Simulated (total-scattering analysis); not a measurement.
# Bhatia–Thornton structure factors of disordered Al₇₈Mg₂₂

400 atoms of disordered Al₇₈Mg₂₂ at 580 K were simulated by classical molecular dynamics, MEAM Al-Si-Mg-Cu-Fe potential (Jelinek et al., Phys. Rev. B 85, 245102 (2012)). The density is 2.13 g/cm³. All curves are averages over 8.0 ps. How it was made: 400 atoms placed at random at 2.16 g/cm³, melted at 1260 K for 8 ps, cooled at 200 K/ps.

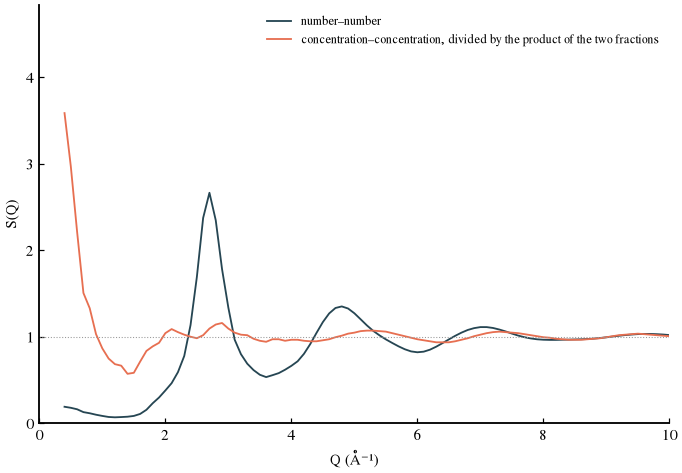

The number–number function only asks where atoms sit, not which kind they are. It is highest at 2.70 Å⁻¹. The concentration function asks how Mg and Al are spread over those places. It would be 1 at every Q in a random mix; here it lies between 0.57 and 3.58. Counted within 3.9 Å, 63 % of the neighbours of Mg are Al, which makes up 78 % of all atoms, and 16 % of those of Al are Mg (22 % of all atoms): like neighbours are preferred.

Cost of the run (LAMMPS, dynamics of 27345 steps in all, Mg87Al313, 400 atoms): 70 s of wall time on 1 thread of Arm Neoverse V2, shared host.
